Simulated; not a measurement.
# EPR of Cu on a Rb site in RbMgF₃, from first principles

Density-functional theory (PBE) gave the hyperfine couplings of this centre in RbMgF₃ (spin 1/2; the cell carries a charge of −1), and a spin Hamiltonian with them the powder spectrum at 34 GHz, with a chosen line width of 4.76 mT. Nothing here is fitted to an experiment.

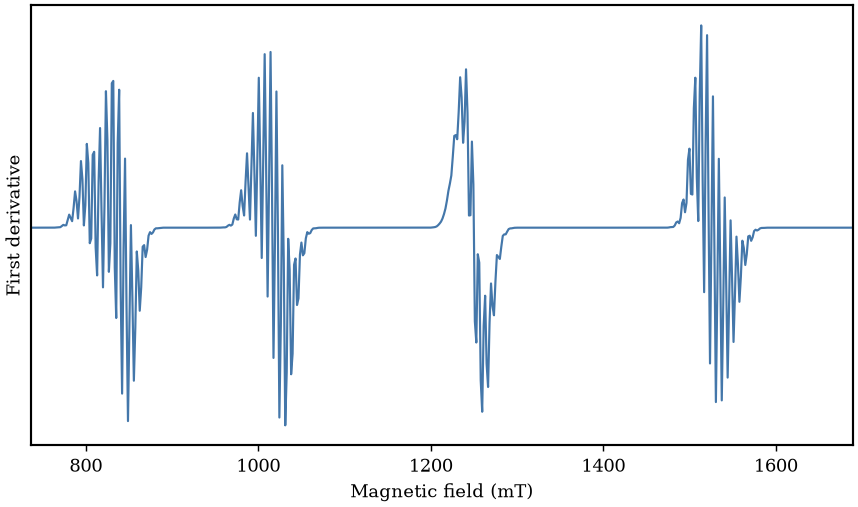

| nucleus | number | distance (Å) | abundance (%) | A_iso (MHz) | principal values (MHz) |
| --- | --- | --- | --- | --- | --- |
| ⁶³Cu | 1 | 0.00 | 69.17 | 6319.0 | 6319.0, 6319.0, 6319.0 |
| ¹⁹F | 12 | 2.93 | 100 | 189.7 | 164.7, 167.7, 236.8 |

The strongest coupling in the table to an abundant isotope is that of the ⁶³Cu nucleus: 6319 MHz or 225 mT. By itself it splits the signal into 4 lines. Three in ten copper atoms are ⁶⁵Cu, with the same spin and a 7 % larger coupling. Without any nuclei the signal would lie at 1212.7 mT (g = 2.0032). The g shifts come from orbital moments inside spheres around the atoms. The cell has 20 atoms, which puts neighbouring centres 7.0 Å apart. That is far more crowded than in a dilute crystal. Atoms that lie as near to a neighbouring centre as to this one are left out, among them all Rb and Mg atoms, whose nuclei therefore don't show.

Values given without a source come from calculations.

Measured cost of this study's runs, whether or not they are used above (Rb3Mg4CuF12, 20 atoms, charge -1, k-mesh 2×2×2), on shared hosts:

| program | run | level | cutoff | hardware | wall time |
| --- | --- | --- | --- | --- | --- |
| unnamed code | relaxation of atoms | PBE+U, spin-polarised | 420 eV | 4 threads of Arm Neoverse V2 | 8 s |
| unnamed code | SCF and magnetic anisotropy | PBE+U, spin-polarised | 420 eV | 4 threads of Arm Neoverse V2 | 58 s |
| unnamed code | SCF and magnetic anisotropy | PBE, spin-polarised | 420 eV | 4 threads of Arm Neoverse V2 | 59 s |
| unnamed code | SCF | HSE06, spin-polarised | 420 eV | 4 threads of Arm Neoverse V2 | 55 s |
